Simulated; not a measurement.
**EuAl2Si2: which magnetic order is lowest**

Wanted: the moments of EuAl2Si2 and the energy of each order that was tried.

Method: LDA with U = 6 eV on Eu f; plane-wave spin-polarised DFT, collinear, default PAW files, self-consistent single point.

### Step 1. Starting point

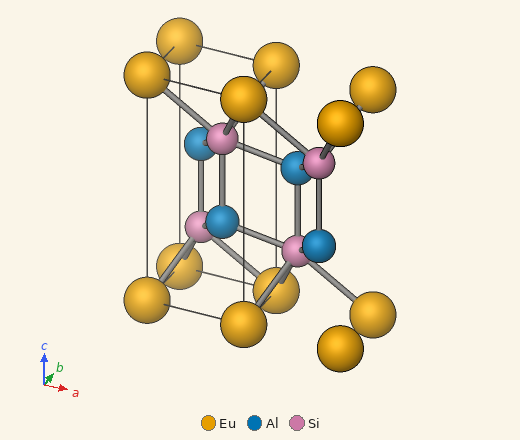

The cell as given, slightly off an axis (europium orange, aluminium blue, silicon pink). 2×1×1 cells are drawn. Bonds to atoms that aren't drawn are left out. Some periodic images of atoms are drawn too.

### Step 2. Order 1, typed as ferro +

The density is converged from the given moments; the state reached depends on that start.

All moments start parallel, the simplest order.

input.yaml

```yaml
crystal:
  lattice:
    - [4.181, 0.0, 0.0]
    - [-2.0905, 3.6208522132, 0.0]
    - [0.0, 0.0, 7.259]
  atoms:
    - { symbol: Eu, position: [0.0, 0.0, 0.0], spin: 7.0 }
    - { symbol: Al, position: [0.3333333333, 0.6666666667, 0.6298] }
    - { symbol: Al, position: [0.6666666667, 0.3333333333, 0.3702] }
    - { symbol: Si, position: [0.3333333333, 0.6666666667, 0.2617] }
    - { symbol: Si, position: [0.6666666667, 0.3333333333, 0.7383] }
magnetization:
  spin_polarized: true
kpoints:
  mp_grid: { grid: [10, 10, 5] }
hamiltonian:
  xc: lda
  hubbard: { sites: [{ species: Eu, l: f, u_eff: 6.0 }] }
scf:
  occupations: { method: fermi_dirac, width: 0.1 }
checkpoint:
  write: ground.run
  compress: false
  write_wavefunctions: false
  write_every: 100000
```

Run with:

```sh
$ dft run input.yaml --threads 8 --pin off --max-ram 15360MiB --backend cpu --events-out ev --progress --plain --runs-dir out
```

Numbers of over 12 decimals in the logs are rounded to 6 here.

Log:

```text
Eu: projections on atomic orbitals take those of the free atom [Kr 4d10] 4f7 5s2 5p6 5d0 6s2, of charge +0.00 (hamiltonian.pseudopotentials.projection_atoms); the dataset's partial waves leave at most 1.0e-3 of an orbital's norm unspanned inside its sphere
Al: projections on atomic orbitals take those of the free atom [Ne] 3s2 3p1, of charge +0.00 (hamiltonian.pseudopotentials.projection_atoms); the dataset's partial waves leave at most 3.3e-8 of an orbital's norm unspanned inside its sphere
Si: projections on atomic orbitals take those of the free atom [Ne] 3s2 3p2, of charge +0.00 (hamiltonian.pseudopotentials.projection_atoms); the dataset's partial waves leave at most 6.1e-8 of an orbital's norm unspanned inside its sphere
Engine: dft, aarch64-unknown-linux-gnu
Pseudopotentials: kind: paw
Pseudopotential: Eu, paw, valence charge 17, recommended cutoff 420 eV (normal), Eu.paw
Pseudopotential: Al, paw, valence charge 3, recommended cutoff 420 eV (normal), Al.paw
Pseudopotential: Si, paw, valence charge 4, recommended cutoff 420 eV (normal), Si.paw
Functional definition: SPW92
  exchange = slater_x
  correlation = pw_c
Crystal: 5 atoms, lattice volume = 109.892 Å³
Basis set: ecut = 420 eV, 2071 PW (Γ)
Bands: 29, of which v1, the nominal top of the filled ones, is band 16 counted from 1 (15 counted from 0)
Symmetry: 12 space group operations
Space group: P-3m1 (ITA 164), of the structure as read, at distance tolerance 4.8e-5 Å
Magnetic group: BNS 164.85 (UNI 1315), of the structure as read, at distance tolerance 4.8e-5 Å
k-points: 58 of 500
Non-local potential: Eu, projectors of the file, l = 0: 3, l = 1: 2, l = 2: 2, l = 3: 3
Non-local potential: Al, projectors of the file, l = 0: 2, l = 1: 2, l = 2: 1
Non-local potential: Si, projectors of the file, l = 0: 2, l = 1: 2, l = 2: 2
PAW form: soft (Blöchl's): semilocal exchange-correlation on the pseudo side does not see the compensation charge
PAW frozen core: Eu, regenerated for the run's functional, and the local potential with it (the file was generated under x = pbe(κ = 0.804, μ = 0.219515), c = pbe(β = 0.066725))
PAW frozen core: Al, regenerated for the run's functional, and the local potential with it (the file was generated under x = pbe(κ = 0.804, μ = 0.219515), c = pbe(β = 0.066725))
PAW frozen core: Si, regenerated for the run's functional, and the local potential with it (the file was generated under x = pbe(κ = 0.804, μ = 0.219515), c = pbe(β = 0.066725))
PAW one-centre angular grid: Eu, 590 points (default); XC on 64 Gauss nodes
PAW one-centre angular grid: Al, 110 points (default); XC on 64 Gauss nodes
PAW one-centre angular grid: Si, 110 points (default); XC on 64 Gauss nodes
Initial density: superposition of atomic densities (chi_scale 0.1, normalization cell, long waves kept (reshape's long-wave potential 0.03 eV rms))
Initial wavefunctions: pseudopotential atomic-orbital guess
Functional: x = slater, c = lda
SCF iter   1: F=—  HF=-10809.086185 eV  |F-HF|=—  |Δ(HF+E_count)|=         —  Δρ=3.72e-2 (↑3.72e-2 ↓2.59e-2)  dr2=2.77e0  dr2_m=4.81e-1  M=6.974 μB ∫|m|=7.090 μB  β_m=0.30  ethr=3.10e-3  ⟨swp⟩=6.4  Hψ=18600  notcnv=0  defer=60
preconditioner: auto → Kerker (q_TF=auto, 2.209 Å⁻¹)  [metal: Δε(μ)=0.018 eV  Ē_g=8.559 eV  σ=0.100 eV  W_gap=0.04  n_scr=22 (ndim 8)  ℏωp=17.0 eV  f_vac=0.000  D(μ)=0.57/eV (n_scr^D=2)]
spin=Collinear: Kerker preconditioning applied to the charge; magnetization (m = ρ↑ − ρ↓) channel mixes plain (no charge-response kernel on spin).
SCF iter   2: F=—  HF=-10809.381078 eV  |F-HF|=—  |Δ(HF+E_count)|=   2.95e-1  Δρ=2.38e-2 (↑2.38e-2 ↓1.81e-2)  dr2=1.37e0  dr2_m=2.12e-1  M=6.992 μB ∫|m|=7.119 μB  β_m=0.52  ethr=3.10e-3  ⟨swp⟩=3.2  Hψ=6946  notcnv=0  defer=2
SCF iter   3: F=—  HF=-10810.050049 eV  |F-HF|=—  |Δ(HF+E_count)|=   6.69e-1  Δρ=1.12e-2 (↑1.12e-2 ↓5.59e-3)  dr2=3.70e-1  dr2_m=2.47e-2  M=7.027 μB ∫|m|=7.194 μB  β_m=0.60  ethr=3.10e-3  ⟨swp⟩=3.2  Hψ=9140  notcnv=0
SCF iter   4: F=—  HF=-10810.119772 eV  |F-HF|=—  |Δ(HF+E_count)|=   6.97e-2  Δρ=2.30e-3 (↑2.30e-3 ↓2.28e-3)  dr2=2.78e-2  dr2_m=1.93e-3  M=7.027 μB ∫|m|=7.208 μB  β_m=0.70  ethr=1.19e-3  ⟨swp⟩=4.3  Hψ=10205  notcnv=0  defer=3
SCF iter   5: F=—  HF=-10810.126030 eV  |F-HF|=—  |Δ(HF+E_count)|=   6.26e-3  Δρ=1.04e-3 (↑1.04e-3 ↓8.19e-4)  dr2=5.70e-3  dr2_m=1.79e-4  M=7.019 μB ∫|m|=7.191 μB  β_m=0.85  ethr=8.97e-5  ⟨swp⟩=2.2  Hψ=4976  notcnv=0
SCF iter   6: F=—  HF=-10810.131017 eV  |F-HF|=—  |Δ(HF+E_count)|=   4.99e-3  Δρ=1.07e-3 (↑1.07e-3 ↓1.93e-4)  dr2=1.50e-3  dr2_m=2.67e-4  M=7.016 μB ∫|m|=7.182 μB  β_m=0.93  ethr=1.84e-5  ⟨swp⟩=1.5  Hψ=4511  notcnv=0
SCF iter   7: F=—  HF=-10810.131045 eV  |F-HF|=—  |Δ(HF+E_count)|=   2.80e-5  Δρ=1.55e-4 (↑1.55e-4 ↓7.31e-5)  dr2=4.90e-5  dr2_m=3.51e-6  M=7.016 μB ∫|m|=7.183 μB  β_m=0.96  ethr=4.83e-6  ⟨swp⟩=2.4  Hψ=6257  notcnv=0
SCF iter   8: F=—  HF=-10810.131044 eV  |F-HF|=—  |Δ(HF+E_count)|=   1.55e-6  Δρ=7.15e-5 (↑7.15e-5 ↓1.98e-5)  dr2=1.06e-5  dr2_m=1.39e-6  M=7.016 μB ∫|m|=7.183 μB  β_m=0.98  ethr=1.58e-7  ⟨swp⟩=1.7  Hψ=4275  notcnv=0
Initial density: handed on by an earlier stage of this run
iter 1 solved again at ethr=4.88e-8 eV; its pass at ethr=3.23e-6 eV (dr2=1.51e-5 eV) is discarded
SCF iter   1: F=—  HF=-10810.131068 eV  |F-HF|=—  |Δ(HF+E_count)|=         —  Δρ=5.11e-5 (↑5.11e-5 ↓1.92e-5)  dr2=6.53e-6  dr2_m=4.64e-7  M=7.016 μB ∫|m|=7.182 μB  ethr=4.88e-8  ⟨swp⟩=2.3  Hψ=29731  notcnv=0
iteration 1: the SCF starts in the orbital order of the open f shells that the search before it chose, by its bands or by converging an SCF in each of two, with that order's moments; no other order was found more than 0.2 meV higher (one found slightly lower counts as degenerate)
preconditioner: auto → Kerker (q_TF=auto, 2.209 Å⁻¹)  [metal: Δε(μ)=0.018 eV  Ē_g=9.746 eV  σ=0.100 eV  W_gap=0.04  n_scr=22 (ndim 8)  ℏωp=18.1 eV  f_vac=0.000  D(μ)=0.69/eV (n_scr^D=2)]
spin=Collinear: Kerker preconditioning applied to the charge; magnetization (m = ρ↑ − ρ↓) channel mixes plain (no charge-response kernel on spin).
SCF iter   2: F=—  HF=-10810.131073 eV  |F-HF|=—  |Δ(HF+E_count)|=   4.73e-6  Δρ=5.53e-5 (↑5.53e-5 ↓2.30e-5)  dr2=1.60e-5  dr2_m=4.53e-7  M=7.016 μB ∫|m|=7.182 μB  β_m=0.30  ethr=2.11e-8  ⟨swp⟩=2.1  Hψ=5201  notcnv=0
SCF iter   3: F=—  HF=-10810.131071 eV  |F-HF|=—  |Δ(HF+E_count)|=   2.31e-6  Δρ=1.66e-5 (↑1.63e-5 ↓1.66e-5)  dr2=8.91e-6  dr2_m=2.70e-9  M=7.016 μB ∫|m|=7.182 μB  β_m=0.36  ethr=2.11e-8  ⟨swp⟩=1.5  Hψ=3810  notcnv=0
SCF iter   4: F=—  HF=-10810.131070 eV  |F-HF|=—  |Δ(HF+E_count)|=   9.90e-7  Δρ=1.03e-5 (↑9.59e-6 ↓1.03e-5)  dr2=3.98e-6  dr2_m=5.97e-9  M=7.016 μB ∫|m|=7.182 μB  β_m=0.58  ethr=2.11e-8  ⟨swp⟩=1.0  Hψ=3364  notcnv=0
SCF iter   5: F=-10810.131069 eV  HF=-10810.131069 eV  |F-HF|=4.70e-8  |Δ(HF+E_count)|=   7.20e-7  Δρ=2.96e-6 (↑2.85e-6 ↓2.96e-6)  dr2=8.32e-8  dr2_m=2.47e-10  M=7.016 μB ∫|m|=7.182 μB  ethr=3.23e-10  ⟨swp⟩=5.2  Hψ=13241  notcnv=0
SCF 1 converged in 5 iterations: F = -10810.131069 eV  dr2 = 8.32e-8
  greatest PAW one-centre occupation: 1.000 electrons in one spin orbital (limit 2), on the Eu atom at site 0 (counted from 0), in its partial waves of l = 0
SCF converged after 13 iterations (8 of them in the search for the orbital order of the open f shells)
Magnetization: 7.0156 μB (19.0078 up, 11.9922 down)
Absolute magnetization: 7.1825 μB (∫|ρ↑−ρ↓|, with the PAW one-centre terms)
Spin contamination: 0.0432 ħ² per cell (⟨S²⟩ above its minimum at these occupations)
Per-site moments (μB) at R_I (Å): [(6.865266, 1.267101), (-0.00787727, 1.047396), (-0.00787727, 1.047396), (-0.019932, 1.047396), (-0.019932, 1.047396)]
Free energy (F): -10810.131069 eV
Harris-Foulkes:  -10810.131069 eV  (|F-HF|=4.70e-8)
Internal energy: -10810.107175 eV  (E = F + TS)
E sigma→0 (E₀):  -10810.119122 eV
Entropy (-TS):   -0.023894 eV (-4.779 meV/atom)
Fermi energy:    7.692398 eV
--- Per-component energies (eV) ---
  E_band       = -25.632242
  E_kinetic    = 476.302598
  E_local      = -2724.037320  (includes V_loc(G=0)·N_el)
  E_nonlocal   = 559.596656
  E_hartree    = 1140.373355
  E_xc         = -362.718496
  E_vxc        = -353.772152  (∫ρ·V_xc dr)
  E_hubbard    = 0.184963  (on-site DFT+U / exact-exchange correction)
  E_vhub       = -20.512494  (the Hubbard potential's part of the band-sum identity)
  E_paw        = -8049.745490  (= ΣΔE_a)
  E_vpaw       = -243.966232  (= ΣTr[D̂ρ^β])
  E_aug_tail   = 0.000005  (compensation charges beyond the density's cutoff)
  E_ewald      = -1851.478428
  E_core_change = 1.414983  (= ΣΔE_core)
  E_smearing   = -0.023894  (= −TS)
  E_closure    = -0.000000  (closes the sum)
  Σ components = -10810.131069   (vs F -10810.131069, Δ=0.00e0)
--- Band table (eV; the first three rows and the last of 116) ---
  k-point 0 ↑: bands = [... 12 lower, 5.8183, 5.9170, 6.3650, 6.3650, 7.9147, 8.2127, 8.2127, 8.5009, ... 9 higher]
  k-point 1 ↑: bands = [... 12 lower, 5.8197, 5.9169, 6.4856, 6.4856, 7.1060, 7.8491, 7.8491, 8.1522, ... 9 higher]
  k-point 2 ↑: bands = [... 12 lower, 5.8221, 5.9169, 6.0807, 6.8082, 6.8082, 7.2842, 7.2842, 8.1240, ... 9 higher]
  k-point 57 ↓: bands = [... 12 lower, 9.1776, 9.2562, 10.8019, 11.7511, 12.0373, 12.3003, 12.8976, 13.1529, ... 9 higher]
Occupation matrices written to <dir>
```

Run time: 8 s. Hardware: 8 threads of Arm Neoverse V2, shared host; peak memory 0.69 GiB; 53 s of CPU time.

Site moment by atom:

| atom | site moment (μB) |
| --- | --- |
| Eu1 | 6.87 |
| Al2 | -0.01 |
| Al3 | -0.01 |
| Si4 | -0.02 |
| Si5 | -0.02 |

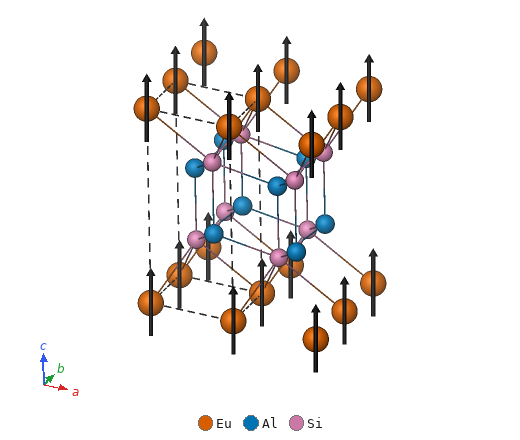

Site moment as arrows, the longest 6.87 μB. Up and down stand for the sign. Arrows give size and sign along the axis of quantisation, drawn up and down the page. Bonds to atoms that aren't drawn are left out. 2×2×1 cells are drawn. Some periodic images of atoms are drawn too.

The run ends ferromagnetic, with moments up to 6.87 μB.

### Step 3. Run 2 (antiferro q=(0,1/2,0) +−)

Wavevectors q are in fractions of the reciprocal vectors of the first cell as typed.

Now an order with opposed moments, at the same cutoff and smearing.

This order needs a doubled cell of 10 atoms.

input.yaml, the sections that differ from step 2:

```yaml
crystal:
  lattice:
    - [4.181, 0.0, 0.0]
    - [-4.181, 7.2417044264, 0.0]
    - [0.0, 0.0, 7.259]
  atoms:
    - { symbol: Eu, position: [0.0, 0.0, 0.0], spin: 7.0 }
    - { symbol: Eu, position: [0.0, 0.5, 0.0], spin: -7.0 }
    - { symbol: Al, position: [0.3333333333, 0.3333333334, 0.6298] }
    - { symbol: Al, position: [0.3333333333, 0.8333333333, 0.6298] }
    - { symbol: Al, position: [0.6666666667, 0.1666666666, 0.3702] }
    - { symbol: Al, position: [0.6666666667, 0.6666666666, 0.3702] }
    - { symbol: Si, position: [0.3333333333, 0.3333333334, 0.2617] }
    - { symbol: Si, position: [0.3333333333, 0.8333333333, 0.2617] }
    - { symbol: Si, position: [0.6666666667, 0.1666666666, 0.7383] }
    - { symbol: Si, position: [0.6666666667, 0.6666666666, 0.7383] }
# magnetization, kpoints, hamiltonian, scf, checkpoint: as in step 2
```

Log:

```text
[...]
Crystal: 10 atoms, lattice volume = 219.785 Å³
Basis set: ecut = 420 eV, 4225 PW (Γ)
Bands: 53, of which v1, the nominal top of the filled ones, is band 31 counted from 1 (30 counted from 0)
Symmetry: 4 space group operations
[...]
k-points: 156 of 500
[...]
Starting magnetic order: antiferromagnet; a translation exchanges its spin sublattices: spin-degenerate at every k-point
[...]
SCF iter   1: F=—  HF=-21618.106302 eV  |F-HF|=—  |Δ(HF+E_count)|=         —  Δρ=3.23e-2 (↑3.23e-2 ↓3.22e-2)  dr2=5.57e0  dr2_m=9.69e-1  M=0.000 μB ∫|m|=14.028 μB  β_m=0.30  ethr=3.10e-3  ⟨swp⟩=6.9  Hψ=81561  notcnv=0  defer=317
[...]
SCF iter   9: F=-21620.251536 eV  HF=-21620.251536 eV  |F-HF|=4.50e-9  |Δ(HF+E_count)|=   4.67e-8  Δρ=1.03e-6 (↑1.03e-6 ↓8.12e-7)  dr2=7.37e-9  dr2_m=4.13e-10  M=0.000 μB ∫|m|=14.289 μB  ethr=1.57e-10  ⟨swp⟩=5.9  Hψ=70938  notcnv=0
SCF 1 converged in 9 iterations: F = -21620.251536 eV  dr2 = 7.37e-9
[...]
SCF converged after 18 iterations (9 of them in the search for the orbital order of the open f shells)
Magnetization: 0.0000 μB (31.0000 up, 31.0000 down)
Absolute magnetization: 14.2907 μB (∫|ρ↑−ρ↓|, with the PAW one-centre terms)
[...]
Per-site moments (μB) at R_I (Å): [(6.867132, 1.267101), (-6.867130, 1.267101), (-0.00133856, 1.047396), (0.00133845, 1.047396), (0.00133845, 1.047396), (-0.00133856, 1.047396), (0.00138292, 1.047396), (-0.00138315, 1.047396), (-0.00138315, 1.047396), (0.00138292, 1.047396)]
Free energy (F): -21620.251536 eV
[...]
Internal energy: -21620.199878 eV  (E = F + TS)
E sigma→0 (E₀):  -21620.225707 eV
Entropy (-TS):   -0.051659 eV (-5.166 meV/atom)
Fermi energy:    7.709587 eV
[...]
--- Band table (eV; the first three rows and the last of 312) ---
  k-point 0 ↑: bands = [... 27 lower, 6.4079, 7.4211, 7.9078, 8.0969, 8.1010, 8.5690, 8.6815, 9.4539, ... 18 higher]
  k-point 1 ↑: bands = [... 27 lower, 6.6450, 7.0991, 7.5443, 7.7888, 7.7895, 8.1475, 9.3384, 9.4957, ... 18 higher]
  k-point 2 ↑: bands = [... 27 lower, 6.9033, 6.9919, 7.2819, 7.2876, 7.7671, 8.1406, 8.5535, 9.3312, ... 18 higher]
  k-point 155 ↓: bands = [... 27 lower, 5.9622, 6.0269, 6.4290, 6.6845, 8.6951, 8.7992, 9.0952, 9.2963, ... 18 higher]
Occupation matrices written to <dir>
```

It took 1.8 min on 8 threads; peak memory 3.1 GiB.

Site moment by atom:

| atom | site moment (μB) |
| --- | --- |
| Eu1 | 6.87 |
| Eu2 | -6.87 |
| Al3 | 0.00 |
| Al4 | 0.00 |
| Al5 | 0.00 |
| Al6 | 0.00 |
| Si7 | 0.00 |
| Si8 | 0.00 |
| Si9 | 0.00 |
| Si10 | 0.00 |

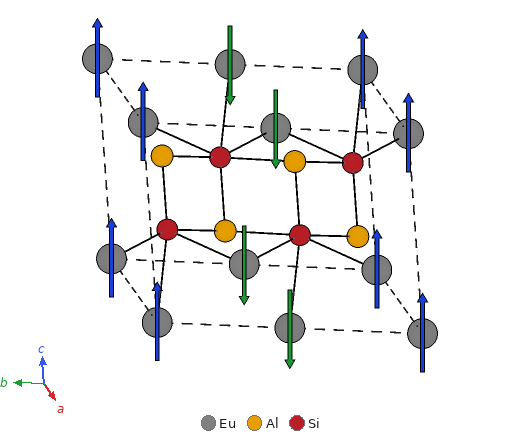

Site moment as arrows, the longest 6.87 μB. Up and down stand for the sign. Arrows give size and sign along the axis of quantisation, drawn up and down the page. The two directions have two colours. Bonds to atoms that aren't drawn are left out. Some periodic images of atoms are drawn too.

The run ends antiferromagnetic, with moments up to 6.87 μB, 1.06 meV an atom above the first run in free energy.

### Step 4. Ranking

Lowest of the starts tried; no proof of the ground state. Ranking, by row:

| typed order | final state | order kept | energy over the lowest (meV an atom) | energy (meV a magnetic atom) | largest moment (μB) | net moment (μB a cell) | atoms |
| --- | --- | --- | --- | --- | --- | --- | --- |
| ferro + | ferromagnetic | yes | 0 | 0 | 6.865 | 7.016 | 5 |
| antiferro q=(0,1/2,0) +- | antiferromagnetic | yes | 1.06 | 5.301 | 6.867 | 0 | 10 |

### Step 5. Summary of results

```yaml
lowest_state_found: ferromagnetic (typed ferro +)
largest_site_moment_in_that_state: 6.87 μB
net_moment_a_cell_in_that_state: 7.02 μB
next_state: antiferromagnetic, 5.30 meV a magnetic atom higher
```

Of the runs that finished, the ferromagnetic state from the start «ferro +» lies lowest, with moments up to 6.87 μB, 5.3 meV a magnetic atom below the next, an antiferromagnetic state. The moments on Eu change by no more than 1 % between the orders, so they keep their size. A coupling run on the lowest state with moments reads a negative rotation (-2.5 meV a cell at q = (0.00, 0.00, -0.50) of its cell, a point of a coarse mesh), so another order, collinear or not, may lie lower; for orders in the ranking the self-consistent energies outweigh this reading. These are free energies at a smearing of 0.1 eV; extrapolated to zero width the step to the next state is 6.27 meV a magnetic atom.

**Limits.** The k meshes of the cells are not all equivalent, which blurs small differences. Only free energies at a smearing of 0.1 eV are compared; with states at the Fermi level the differences shift at zero width. Only 2 distinct collinear end states were compared; further patterns, canted and longer-period orders are not in the ranking. The cell is a database entry; whether it is the phase that this substance takes at low temperature was not checked, so the results belong to this structure alone. The 4f shell is half filled, so it carries no orbital moment to first order.

[Logs and program files are shortened in this print: banners, set-up blocks, solver, clock and traceback lines can be left out without a mark of their own.]

[Logs are printed without paths, hosts, clocks, repeated set-up lines and the standing remarks that a program may print on its own settings, such as how far it seeks lower states.]

[Hosts, paths, dates, database ids (printed as entryN), source tags and the programs' standing remarks are cut or masked in the printed files.]

[Where a cell is said to come from a database of computed structures, the database is the Materials Project.]
